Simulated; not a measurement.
# Relaxation around Ir on the Sn site in SnO₂

Ir on the Sn site in SnO₂, a crystal with space group Pnnm: charge state −1, in a supercell of 48 atoms. The atoms were relaxed with PBEsol.

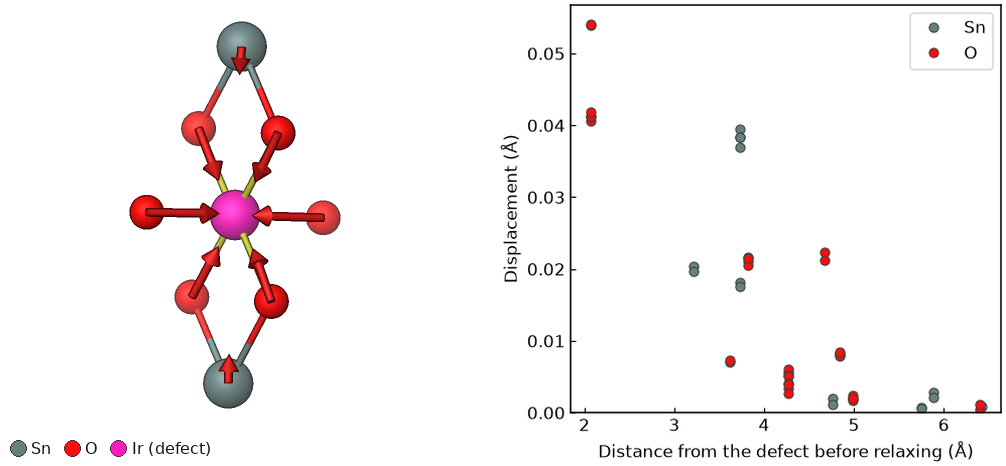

Left: the surroundings of the defect before relaxing, with arrows 28 times as long as the displacements. Right: how far each other atom moves.

The nearest neighbours of the Ir atom are six O. Their distance from it shrinks from 2.07 to 2.02 Å on average. The largest displacement of another atom is 0.05 Å; beyond 3.4 Å, half the shortest distance between a defect and its periodic image, no atom moves by more than 0.04 Å.

Measured cost: 46 s on 4 threads of Arm Neoverse V2, shared host (relaxation of atoms, PBEsol, Sn15IrO32, 48 atoms, charge -1, k-mesh 1×1×1, cutoff 420 eV).
